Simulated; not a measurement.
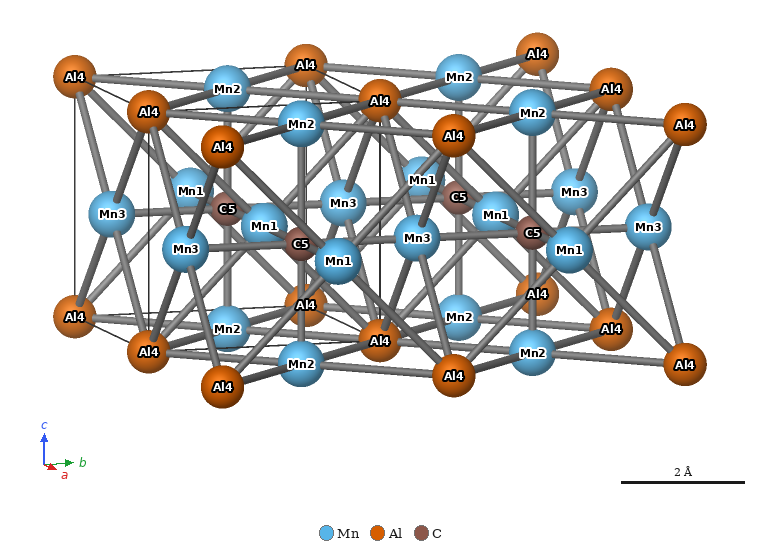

The structure as given in the input (ball-and-stick view of the cell of the calculation, repeated 2 × 2 × 1, seen slightly off an axis; atoms are numbered from 1 in the order of the input). An atom can appear more than once, as a periodic image.

# Run report: Mn$_{3}$AlC, single-point calculation

- system: Mn$_{3}$AlC (5 atoms in the cell)
- method: DFT PBE, scalar-relativistic, plane waves, PAW, spin-polarised

The structure derives from a Materials Project entry. It belongs to a series of runs on one base structure; here: structure listed in a database for this formula (Pm-3m, No. 221). Figures and captions count atoms from 1; the log counts them from 0 in places.

### Input file
```yaml
crystal:
  lattice:
    - [3.96074753, 0.0, 0.0]
    - [0.0, 3.96074753, 0.0]
    - [0.0, 0.0, 3.96074753]
  atoms:
    - { symbol: Mn, position: [0.0, 0.5, 0.5], spin: 4.0 }
    - { symbol: Mn, position: [0.5, 0.5, 0.0], spin: 4.0 }
    - { symbol: Mn, position: [0.5, 0.0, 0.5], spin: 4.0 }
    - { symbol: Al, position: [0.0, 0.0, 0.0] }
    - { symbol: C, position: [0.5, 0.5, 0.5] }
basis:
  ecutwfc: 420
kpoints:
  mp_grid: { grid: [4, 4, 4] }
hamiltonian:
  xc: pbe
scf:
  occupations: { method: gaussian, width: 0.1 }
  lower_state_search: "off"
output:
  forces: true
  stress: true
  eigenvalues: true
  populations: true
magnetization:
  spin_polarized: true
```

Machine: 1 thread of Arm Neoverse V2, 24 GiB of memory available, shared host.

Command:
```bash
dft run input.yaml --threads 1 --pin off --max-ram 2560MiB --backend cpu --events-out ev --progress --plain --runs-dir out
```

### Log
```
Engine: dft, aarch64-unknown-linux-gnu
Pseudopotentials: kind: paw
Pseudopotential: Mn, paw, valence charge 15, recommended cutoff 420 eV (normal), Mn.paw
Pseudopotential: Al, paw, valence charge 3, recommended cutoff 420 eV (normal), Al.paw
Pseudopotential: C, paw, valence charge 4, recommended cutoff 420 eV (normal), C.paw
Functional definition: PBE
  parameter kappa = 0.804
  parameter beta = 0.06672455060314922
  exchange = pbe_x(kappa = kappa, mu = beta*pi^2/3)
  correlation = pbe_c(beta = beta)
Crystal: 5 atoms, lattice volume = 62.134 Å³
Basis set: ecut = 420 eV, 1213 PW (Γ), exchange–correlation on 54×54×54 points (8 copies of the dense FFT grid, shifted against one another)
Bands: 39, of which v1, the nominal top of the filled ones, is band 26 counted from 1 (25 counted from 0)
Symmetry: 48 space group operations
Space group: Pm-3m (ITA 221), of the structure as read, at distance tolerance 4.0e-5 Å
Magnetic group: BNS 221.92 (UNI 1594), of the structure as read, at distance tolerance 4.0e-5 Å
k-points: 10 of 64
Non-local potential: Mn, projectors of the file, l = 0: 3, l = 1: 2, l = 2: 3, l = 3: 1
Non-local potential: Al, projectors of the file, l = 0: 2, l = 1: 2, l = 2: 1
Non-local potential: C, projectors of the file, l = 0: 2, l = 1: 2, l = 2: 1
PAW form: soft (Blöchl's): semilocal exchange-correlation on the pseudo side does not see the compensation charge
PAW one-centre angular grid: Mn, 590 points (default); XC on 64 Gauss nodes
PAW one-centre angular grid: Al, 110 points (default); XC on 64 Gauss nodes
PAW one-centre angular grid: C, 110 points (default); XC on 64 Gauss nodes
Initial density: superposition of atomic densities (chi_scale 0.1, normalization cell, long waves kept (reshape's long-wave potential 0.01 eV rms))
Starting moments: Σ|m| = 12 μB on 3 of 5 sites
Initial wavefunctions: pseudopotential atomic-orbital guess
Functional: x = pbe(κ = 0.804, μ = 0.2195149727645171), c = pbe(β = 0.06672455060314922)
SCF iter   1: F=—  HF=-12485.739760 eV  |F-HF|=—  |Δ(HF+E_count)|=         —  Δρ=6.40e-2 (↑3.89e-2 ↓6.40e-2)  dr2=4.28e0  dr2_m=1.06e0  M=9.253 μB ∫|m|=9.965 μB  β_m=0.30  ethr=3.10e-3  ⟨swp⟩=6.9  Hψ=2786  notcnv=0  defer=1
preconditioner: auto → Resta (q_TF=auto, 2.649 Å⁻¹)  ε∞=10.5  [insulator: Δε(μ)=0.148 eV  Ē_g=8.080 eV  σ=0.100 eV  W_gap=0.57  n_scr=18 (ndim 8)  ℏωp=24.9 eV  f_vac=0.000  D(μ)=1.46/eV (n_scr^D=6)  ε∞_Penn≈10.5]
spin=Collinear: Resta preconditioning applied to the charge; magnetization (m = ρ↑ − ρ↓) channel mixes plain (no charge-response kernel on spin).
SCF iter   2: F=—  HF=-12485.190042 eV  |F-HF|=—  |Δ(HF+E_count)|=   5.50e-1  Δρ=5.24e-2 (↑4.31e-2 ↓5.24e-2)  dr2=1.53e0  dr2_m=1.16e0  M=9.141 μB ∫|m|=9.931 μB  β_m=0.30  ethr=3.10e-3  ⟨swp⟩=2.2  Hψ=1118  notcnv=0  defer=79
Mixer restart at iter 2: flushing history
preconditioner: auto → Kerker (q_TF=auto, 2.649 Å⁻¹)  [metal: Δε(μ)=0.056 eV  Ē_g=8.006 eV  σ=0.100 eV  W_gap=0.28  n_scr=18 (ndim 8)  ℏωp=24.9 eV  f_vac=0.000  D(μ)=2.78/eV (n_scr^D=26)]
spin=Collinear: Kerker preconditioning applied to the charge; magnetization (m = ρ↑ − ρ↓) channel mixes plain (no charge-response kernel on spin).
spin-set hold released at iteration 2 (the charge has settled, or the pull on large starting moments outlasts its swing): the magnetisation degrees of freedom join the quasi-Newton model from the next iteration; the mixer history was flushed
SCF iter   3: F=—  HF=-12485.190415 eV  |F-HF|=—  |Δ(HF+E_count)|=   3.73e-4  Δρ=4.32e-2 (↑3.88e-2 ↓4.32e-2)  dr2=6.61e-1  dr2_m=9.00e-1  M=8.796 μB ∫|m|=9.665 μB  β_m=0.50  ethr=2.94e-3  ⟨swp⟩=2.0  Hψ=862  notcnv=0  defer=79
SCF iter   4: F=—  HF=-12485.378090 eV  |F-HF|=—  |Δ(HF+E_count)|=   1.88e-1  Δρ=1.83e-2 (↑1.74e-2 ↓1.83e-2)  dr2=8.28e-2  dr2_m=1.75e-1  M=7.798 μB ∫|m|=8.826 μB  β_m=0.72  ethr=1.27e-3  ⟨swp⟩=2.0  Hψ=1062  notcnv=0  defer=79
SCF iter   5: F=—  HF=-12485.449241 eV  |F-HF|=—  |Δ(HF+E_count)|=   7.12e-2  Δρ=1.27e-2 (↑1.27e-2 ↓7.10e-3)  dr2=1.93e-2  dr2_m=5.35e-2  M=6.814 μB ∫|m|=7.898 μB  β_m=0.86  ethr=1.59e-4  ⟨swp⟩=2.0  Hψ=1177  notcnv=0  defer=79
SCF iter   6: F=—  HF=-12485.486365 eV  |F-HF|=—  |Δ(HF+E_count)|=   3.71e-2  Δρ=8.25e-3 (↑2.71e-3 ↓8.25e-3)  dr2=3.08e-2  dr2_m=1.38e-2  M=6.330 μB ∫|m|=7.383 μB  β_m=0.90  ethr=3.71e-5  ⟨swp⟩=2.1  Hψ=1395  notcnv=0  defer=79
SCF iter   7: F=—  HF=-12485.498484 eV  |F-HF|=—  |Δ(HF+E_count)|=   1.21e-2  Δρ=3.33e-3 (↑2.60e-3 ↓3.33e-3)  dr2=1.75e-2  dr2_m=1.20e-3  M=5.888 μB ∫|m|=6.828 μB  β_m=0.87  ethr=3.71e-5  ⟨swp⟩=2.0  Hψ=1362  notcnv=0  defer=79
SCF iter   8: F=—  HF=-12485.496692 eV  |F-HF|=—  |Δ(HF+E_count)|=   1.79e-3  Δρ=7.94e-4 (↑7.94e-4 ↓7.05e-4)  dr2=9.70e-4  dr2_m=2.10e-4  M=6.021 μB ∫|m|=6.965 μB  β_m=0.94  ethr=3.37e-5  ⟨swp⟩=1.9  Hψ=950  notcnv=0  defer=79
SCF iter   9: F=—  HF=-12485.496579 eV  |F-HF|=—  |Δ(HF+E_count)|=   1.13e-4  Δρ=6.58e-4 (↑6.58e-4 ↓3.17e-4)  dr2=1.77e-4  dr2_m=1.07e-4  M=6.020 μB ∫|m|=6.957 μB  β_m=0.97  ethr=1.87e-6  ⟨swp⟩=2.1  Hψ=857  notcnv=0  defer=79
SCF iter  10: F=—  HF=-12485.496580 eV  |F-HF|=—  |Δ(HF+E_count)|=   7.83e-7  Δρ=2.88e-4 (↑2.88e-4 ↓6.02e-5)  dr2=3.83e-5  dr2_m=1.44e-5  M=6.008 μB ∫|m|=6.940 μB  β_m=0.98  ethr=3.41e-7  ⟨swp⟩=1.6  Hψ=793  notcnv=0  defer=79
SCF iter  11: F=—  HF=-12485.496565 eV  |F-HF|=—  |Δ(HF+E_count)|=   1.50e-5  Δρ=6.15e-5 (↑6.15e-5 ↓4.14e-5)  dr2=1.11e-6  dr2_m=1.22e-6  M=6.005 μB ∫|m|=6.935 μB  β_m=0.99  ethr=7.37e-8  ⟨swp⟩=2.2  Hψ=935  notcnv=0  defer=79
SCF iter  12: F=—  HF=-12485.496566 eV  |F-HF|=—  |Δ(HF+E_count)|=   1.29e-6  Δρ=4.70e-5 (↑4.70e-5 ↓2.18e-5)  dr2=4.28e-7  dr2_m=6.00e-7  M=6.005 μB ∫|m|=6.935 μB  β_m=0.94  ethr=2.13e-9  ⟨swp⟩=2.1  Hψ=1173  notcnv=0  defer=79
SCF iter  13: F=-12485.496566 eV  HF=-12485.496566 eV  |F-HF|=4.15e-9  |Δ(HF+E_count)|=   1.48e-7  Δρ=9.81e-6 (↑9.54e-6 ↓9.81e-6)  dr2=2.45e-8  dr2_m=4.42e-8  M=6.003 μB ∫|m|=6.933 μB  ethr=1.92e-10  ⟨swp⟩=8.8  Hψ=3430  notcnv=0
SCF 1 converged in 13 iterations: F = -12485.496566 eV  dr2 = 2.45e-8
  greatest PAW one-centre occupation: 1.000 electrons in one spin orbital (limit 2), on the Mn atom at site 0 (counted from 0), in its partial waves of l = 1
```

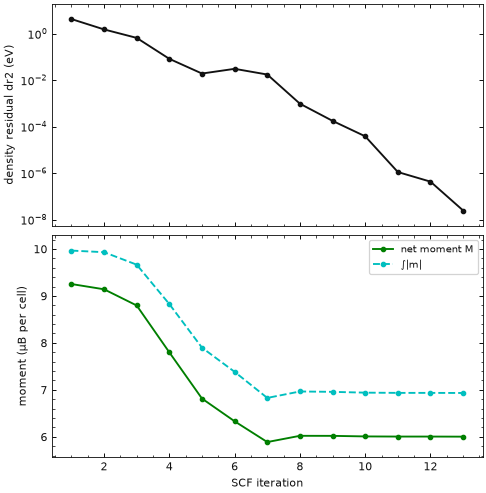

Convergence of the self-consistent field: density residual dr2 and magnetic moment against the SCF iteration. The residual falls almost steadily, with no more than small rises. The net moment goes from 9.3 to 6.0 μB per cell.

```
SCF converged after 13 iterations
Magnetization: 6.0029 μB (29.0015 up, 22.9985 down)
Absolute magnetization: 6.9329 μB (∫|ρ↑−ρ↓|, with the PAW one-centre terms)
Spin contamination: 0.1539 ħ² per cell (⟨S²⟩ above its minimum at these occupations)
Per-site moments (μB) at R_I (Å): [(1.8810926550698515, 0.8169041780625), (1.8810926550698541, 0.8169041780625), (1.8810926550698526, 0.8169041780625), (-0.14983627413483389, 1.1552769677752333), (-0.18299641757526466, 0.8169041780625)]
Free energy (F): -12485.496566 eV
Harris-Foulkes:  -12485.496566 eV  (|F-HF|=4.15e-9)
Internal energy: -12485.469297 eV  (E = F + TS)
E sigma→0 (E₀):  -12485.482932 eV
Entropy (-TS):   -0.027269 eV (-5.454 meV/atom)
Fermi energy:    13.630099 eV
--- Per-component energies (eV) ---
  E_band       = -725.783951
  E_kinetic    = 1025.953554
  E_local      = -6825.310072  (includes V_loc(G=0)·N_el)
  E_nonlocal   = 759.900675
  E_hartree    = 2872.339006
  E_xc         = -428.690560
  E_vxc        = -524.990891  (∫ρ·V_xc dr)
  E_paw        = -4466.137029  (= ΣΔE_a)
  E_vpaw       = -906.024352  (= ΣTr[D̂ρ^β])
  E_aug_tail   = -0.000025  (compensation charges beyond the density's cutoff)
  E_ewald      = -5423.524847
  E_smearing   = -0.027269  (= −TS)
  E_closure    = -0.000000  (closes the sum)
  Σ components = -12485.496566   (vs F -12485.496566, Δ=0.00e0)
--- Forces (eV/Å), atoms counted from 1 ---
  atom   1  Mn     0.00000000     0.00000000    -0.00000000
  atom   2  Mn     0.00000000    -0.00000000    -0.00000000
  atom   3  Mn     0.00000000    -0.00000000    -0.00000000
  atom   4  Al    -0.00000000     0.00000000    -0.00000000
  atom   5  C      0.00000000    -0.00000000     0.00000000
  max |Σ_I F_I| component: 2.08e-28 eV/Å
--- Stress (GPa, compression-positive) ---
      -15.381765       0.000000       0.000000
        0.000000     -15.381765       0.000000
        0.000000       0.000000     -15.381765
  P = ⅓ Tr σ = -15.3818 GPa (-153.818 kbar)
--- Band table (eV; the first three rows and the last of 20) ---
  k-point 0 ↑: bands = ["-66.6730", "-66.6388", "-66.6388", "-35.4868", "-35.4868", "-35.4868", "-35.4074", "-35.4074", "-35.4074", "-35.3233", "-35.3233", "-35.3233", "0.6664", "6.1644", "10.2951", "10.2951", "10.2951", "10.3232", "10.3232", "10.5960", "10.5960", "10.5960", "12.2074", "12.2074", "12.2074", "12.5654", "12.5654", "13.3600", "13.5985", "13.5985", "13.5985", "16.5403", "16.5403", "16.5403", "16.5538", "18.8814", "18.8814", "23.5806", "24.6062"]
  k-point 1 ↑: bands = ["-66.6686", "-66.6431", "-66.6387", "-35.4745", "-35.4745", "-35.4665", "-35.4112", "-35.4112", "-35.4082", "-35.3452", "-35.3318", "-35.3318", "1.0301", "6.3973", "8.9456", "9.8686", "9.8686", "10.2732", "10.4363", "10.6557", "10.6557", "10.7105", "12.0426", "12.2853", "12.3181", "12.3181", "12.5711", "13.1020", "13.5990", "13.9524", "13.9524", "16.1953", "16.9715", "17.0678", "17.0678", "18.9537", "20.8229", "22.2172", "22.2172"]
  k-point 2 ↑: bands = ["-66.6615", "-66.6502", "-66.6387", "-35.4577", "-35.4577", "-35.4324", "-35.4188", "-35.4188", "-35.4090", "-35.3808", "-35.3410", "-35.3410", "1.4883", "6.2685", "8.9352", "9.0985", "9.6048", "9.6048", "10.5976", "10.5976", "10.6144", "11.2816", "11.8407", "11.9233", "12.3585", "12.3585", "12.4837", "12.7542", "13.5996", "14.4048", "14.4048", "16.3876", "16.9482", "17.6898", "17.6898", "19.0885", "20.8184", "20.8184", "21.2398"]
  k-point 9 ↓: bands = ["-64.3254", "-64.3254", "-64.3254", "-33.6318", "-33.3809", "-33.3809", "-33.0357", "-33.0357", "-33.0357", "-32.8961", "-32.8961", "-32.8961", "2.9893", "7.4980", "7.4980", "7.4980", "8.5837", "11.5841", "11.5841", "11.5841", "13.0543", "13.0543", "13.0543", "13.5347", "13.5347", "13.5347", "14.8806", "14.8806", "15.5212", "15.5212", "15.5212", "17.0214", "17.1579", "17.1579", "17.1579", "23.2101", "23.2101", "23.2101", "24.8499"]
--- Löwdin populations: 5 sites ---
  site symbol       q [e]    m [muB]
     0     Mn     14.4077     2.2330
     1     Mn     14.4077     2.2330
     2     Mn     14.4077     2.2330
     3     Al      3.6008    -0.3716
     4      C      4.7867    -0.2921
  spilling = 0.007488 (of n_electrons = 52.000000)
```

### File populations.tsv
```
# site	symbol	l	j	q_up	q_dn
# orbitals = lowdin
# n_electrons = 52.000000
# spilling = 0.007488
0	Mn	0_3S	-	0.998301	0.998549
0	Mn	0_4S	-	0.240422	0.227654
0	Mn	1_3P	-	2.995718	2.996484
0	Mn	2_3D	-	4.085913	1.864657
1	Mn	0_3S	-	0.998301	0.998549
1	Mn	0_4S	-	0.240422	0.227654
1	Mn	1_3P	-	2.995718	2.996484
1	Mn	2_3D	-	4.085913	1.864657
2	Mn	0_3S	-	0.998301	0.998549
2	Mn	0_4S	-	0.240422	0.227654
2	Mn	1_3P	-	2.995718	2.996484
2	Mn	2_3D	-	4.085913	1.864657
3	Al	0_3S	-	0.548872	0.607454
3	Al	1_3P	-	1.065730	1.378781
4	C	0_2S	-	0.684689	0.707699
4	C	1_2P	-	1.562587	1.831701
```

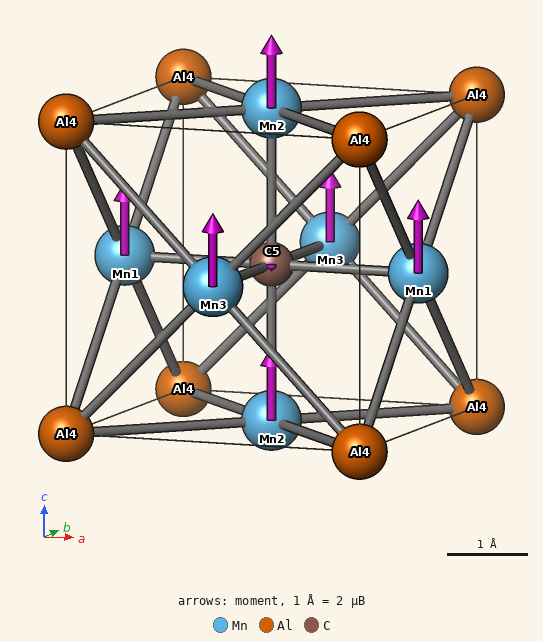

Magnetic moments of the sites as pink arrows (ball-and-stick view of the cell of the calculation, seen slightly off an axis; atoms are numbered from 1 in the order of the input); small moments hardly show. The run is collinear, so the axis drawn is arbitrary. Site moments: all 3 Mn atoms (1.88 μB); C5 (−0.18 μB); Al4 (−0.15 μB). They are counted near the atoms and needn't add up to the moment of the cell.

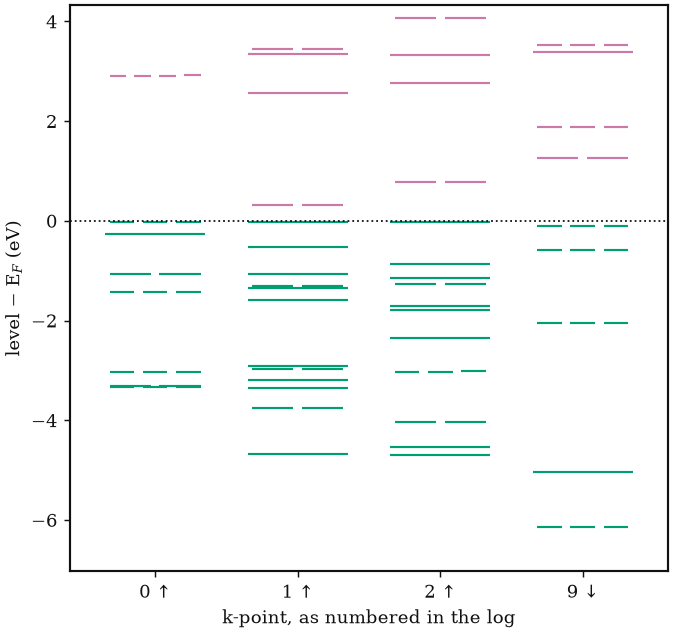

Kohn–Sham levels near the Fermi level (dotted) at the few k-points that the log prints; levels within 0.02 eV of each other stand side by side. The system is metallic on the full mesh.

### Key numbers

```tsv
quantity	value
outcome	converged
space group (tolerance 0.01 Å)	Pm-3m (221)
electrons treated	52
free energy	−12485.4966 eV
Fermi energy	13.630 eV
gap on the k-point mesh	none (metallic)
net moment of the cell	6.00 μB
integrated absolute moment	6.93 μB
pressure	−15.38 GPa
largest force (length of the vector)	under 0.001 eV/Å
wall time	3.9 s
peak memory	0.32 GiB
```

The cell is under a tension of 15.4 GPa at this level, so it is not at its equilibrium volume.
